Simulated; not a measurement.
## ZrS: single-point calculation

System: ZrS (Fm-3m, 2 atoms in the cell).
Method: DFT, revPBE, plane waves, PAW, no spin polarisation.

The structure derives from an entry of the Crystallography Open Database.

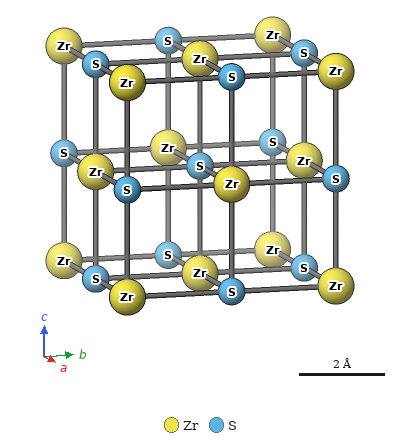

**Figure 1.** The input geometry (ball-and-stick view of the cell 4 times as large as that of the calculation, set on its symmetry axes, seen slightly off an axis). Near neighbours in the crystal (not all of them lie inside the picture): Zr has 6 S at 2.58 Å; S has 6 Zr at 2.58 Å.

### Input
```yaml
crystal:
  lattice:
    - [3.6530201926, 0.0, 0.0]
    - [-1.8265100963, 3.1636082873, 0.0]
    - [1.8265100963, 1.0545360958, 2.9826784973]
  atoms:
    - { symbol: Zr, position: [0.0, 0.0, 0.0] }
    - { symbol: S, position: [0.0, 0.5, 0.5] }
kpoints:
  mp_grid: { grid: [4, 4, 4] }
hamiltonian:
  xc: revpbe
scf:
  occupations: { method: gaussian, width: 0.1 }
output:
  forces: true
  eigenvalues: true
  stress: true
accuracy: low
```

Machine: 1 thread of Intel Xeon (Granite Rapids), 32 GiB of memory available, shared host.

Launched with:
```bash
dft run input.yaml --threads 1 --pin off --max-ram 2560MiB --backend cpu --events-out ev --progress --plain --runs-dir out
```

### What the program printed
```
Engine: dft, x86_64-unknown-linux-gnu
Pseudopotentials: kind: paw
Pseudopotential: Zr, paw, valence charge 12, recommended cutoff 420 eV (normal), Zr.paw
Pseudopotential: S, paw, valence charge 6, recommended cutoff 420 eV (normal), S.paw
Functional definition: revPBE
  parameter kappa = 1.245
  parameter beta = 0.06672455060314922
  exchange = pbe_x(kappa = kappa, mu = beta*pi^2/3)
  correlation = pbe_c(beta = beta)
Crystal: 2 atoms, lattice volume = 34.470 Å³
Basis set: ecut = 420 eV, 645 PW (Γ), exchange–correlation on 50×50×50 points (8 copies of the dense FFT grid, shifted against one another)
Bands: 13, of which v1, the nominal top of the filled ones, is band 9 counted from 1 (8 counted from 0)
Symmetry: 48 space group operations
Space group: Fm-3m (ITA 225), of the structure as read, at distance tolerance 3.3e-5 Å
k-points: 8 of 64
Non-local potential: Zr, projectors of the file, l = 0: 3, l = 1: 2, l = 2: 2, l = 3: 2
Non-local potential: S, projectors of the file, l = 0: 2, l = 1: 2, l = 2: 2
PAW form: soft (Blöchl's): semilocal exchange-correlation on the pseudo side does not see the compensation charge
PAW frozen core: Zr, regenerated for the run's functional, and the local potential with it (the file was generated under x = pbe(κ = 0.804, μ = 0.2195149727645171), c = pbe(β = 0.06672455060314922))
PAW frozen core: S, regenerated for the run's functional, and the local potential with it (the file was generated under x = pbe(κ = 0.804, μ = 0.2195149727645171), c = pbe(β = 0.06672455060314922))
PAW one-centre angular grid: Zr, 590 points (default); XC on 64 Gauss nodes
PAW one-centre angular grid: S, 110 points (default); XC on 64 Gauss nodes
Initial density: superposition of atomic densities (neutral atoms: chi_scale 0, normalization atom), corrected by the library's trained network
Initial wavefunctions: pseudopotential atomic-orbital guess
Functional: x = revpbe(κ = 1.245, μ = 0.2195149727645171), c = pbe(β = 0.06672455060314922)
SCF iter   1: F=—  HF=-5095.910748 eV  |F-HF|=—  |Δ(HF+E_count)|=         —  Δρ=3.26e-3  dr2=4.72e-3  ethr=1.77e-3  ⟨swp⟩=5.4  Hψ=1298  notcnv=0
automatic band count: the SCF goes on with 17 bands, as 13 were too few: the levels above may hold too much charge
preconditioner: auto → Kerker (q_TF=auto, 2.448 Å⁻¹)  [metal: Δε(μ)=0.119 eV  Ē_g=11.838 eV  σ=0.100 eV  W_gap=0.48  n_scr=14 (ndim 8)  ℏωp=20.0 eV  f_vac=0.000  D(μ)=1.87/eV (n_scr^D=14)]
SCF iter   2: F=—  HF=-5095.908057 eV  |F-HF|=—  |Δ(HF+E_count)|=   2.69e-3  Δρ=1.48e-3  dr2=7.61e-4  ethr=2.62e-5  ⟨swp⟩=1.4  Hψ=205  notcnv=0
SCF iter   3: F=—  HF=-5095.908143 eV  |F-HF|=—  |Δ(HF+E_count)|=   8.60e-5  Δρ=3.00e-4  dr2=2.07e-5  ethr=4.23e-6  ⟨swp⟩=2.2  Hψ=160  notcnv=0
SCF iter   4: F=—  HF=-5095.908186 eV  |F-HF|=—  |Δ(HF+E_count)|=   4.35e-5  Δρ=9.10e-5  dr2=1.22e-6  ethr=1.15e-7  ⟨swp⟩=2.4  Hψ=183  notcnv=0
iter 5 did not close the SCF: its close was put off for the readings that it lacked (scf_convergence_deferred on its scf_iter line)
SCF iter   5: F=-5095.908188 eV  HF=-5095.908188 eV  |F-HF|=1.36e-8  |Δ(HF+E_count)|=   1.74e-6  Δρ=1.04e-5  dr2=2.51e-8  ethr=6.78e-9  ⟨swp⟩=2.0  Hψ=163  notcnv=0
SCF iter   6: F=-5095.908188 eV  HF=-5095.908188 eV  |F-HF|=5.58e-10  |Δ(HF+E_count)|=   1.82e-8  Δρ=1.83e-6  dr2=8.41e-10  ethr=1.39e-10  ⟨swp⟩=4.8  Hψ=571  notcnv=0
SCF 1 converged in 6 iterations: F = -5095.908188 eV  dr2 = 8.41e-10
  greatest PAW one-centre occupation: 0.995 electrons in one spin orbital (limit 2), on the Zr atom at site 0 (counted from 0), in its partial waves of l = 0
SCF converged after 6 iterations
Free energy (F): -5095.908188 eV
Harris-Foulkes:  -5095.908188 eV  (|F-HF|=5.58e-10)
Internal energy: -5095.898555 eV  (E = F + TS)
E sigma→0 (E₀):  -5095.903372 eV
Entropy (-TS):   -0.009633 eV (-4.816 meV/atom)
Fermi energy:    15.339837 eV
--- Per-component energies (eV) ---
  E_band       = -57.478302
  E_kinetic    = 446.847178
  E_local      = -670.379895  (includes V_loc(G=0)·N_el)
  E_nonlocal   = 106.950609
  E_hartree    = 213.148865
  E_xc         = -262.087641
  E_vxc        = -282.582438  (∫ρ·V_xc dr)
  E_paw        = -3561.452664  (= ΣΔE_a)
  E_vpaw       = -84.611277  (= ΣTr[D̂ρ^β])
  E_aug_tail   = 0.000028  (compensation charges beyond the density's cutoff)
  E_ewald      = -1368.841640
  E_core_change = -0.083396  (= ΣΔE_core)
  E_smearing   = -0.009633  (= −TS)
  E_closure    = 0.000000  (closes the sum)
  Σ components = -5095.908188   (vs F -5095.908188, Δ=0.00e0)
--- Forces (eV/Å), atoms counted from 1 ---
  atom   1  Zr    -0.00000000    -0.00000000    -0.00000000
  atom   2  S      0.00000000     0.00000000     0.00000000
  max |Σ_I F_I| component: 3.29e-32 eV/Å
--- Stress (GPa, compression-positive) ---
        6.564307       0.000000      -0.000000
       -0.000000       6.564307       0.000000
       -0.000000       0.000000       6.564307
  P = ⅓ Tr σ = 6.5643 GPa (65.643 kbar)
--- Band table (eV; the first three rows and the last of 8) ---
  k-point 0: bands = ["-34.3713", "-12.3490", "-12.3490", "-12.3490", "-0.6629", "11.8598", "11.8598", "11.8598", "14.0539", "14.0539", "14.0539", "14.7672", "14.7672", "17.7707", "22.6990", "27.9708", "27.9708"]
  k-point 1: bands = ["-34.3547", "-12.5663", "-12.3669", "-12.3669", "0.1066", "9.1078", "10.1716", "10.1716", "15.0019", "15.2281", "15.2281", "17.7714", "17.7714", "20.0110", "23.7975", "25.1468", "25.1468"]
  k-point 2: bands = ["-34.3381", "-12.7713", "-12.3847", "-12.3847", "1.0502", "7.1966", "9.2795", "9.2795", "17.1004", "17.1004", "17.4250", "17.4517", "21.3455", "21.3455", "21.5119", "21.5119", "26.0808"]
  k-point 7: bands = ["-34.3276", "-12.5777", "-12.5777", "-12.5002", "0.5595", "9.1552", "9.4101", "9.4101", "15.5279", "15.5279", "17.4196", "18.0771", "18.0805", "23.6526", "23.9019", "23.9019", "24.2958"]
```

### Summary

| quantity | value |
| --- | --- |
| outcome | converged |
| space group (tolerance 0.01 Å) | Fm-3m (225) |
| electrons treated | 18 |
| free energy | −5095.9082 eV |
| Fermi energy | 15.340 eV |
| gap on the k-point mesh | none (metallic) |
| pressure | 6.56 GPa |
| largest force (length of the vector) | under 0.001 eV/Å |
| peak memory | 0.33 GiB |

### Remarks

Settings chosen away from the usual ones: kpoints.mp_grid.grid set to [4, 4, 4] (from [12, 12, 12]); accuracy set to low; hamiltonian.xc set to revpbe (from pbesol); basis.ecutwfc removed. These settings are looser than, or depart from, a standard set-up, so the numbers are not reference values for this system. The input asks for low accuracy.
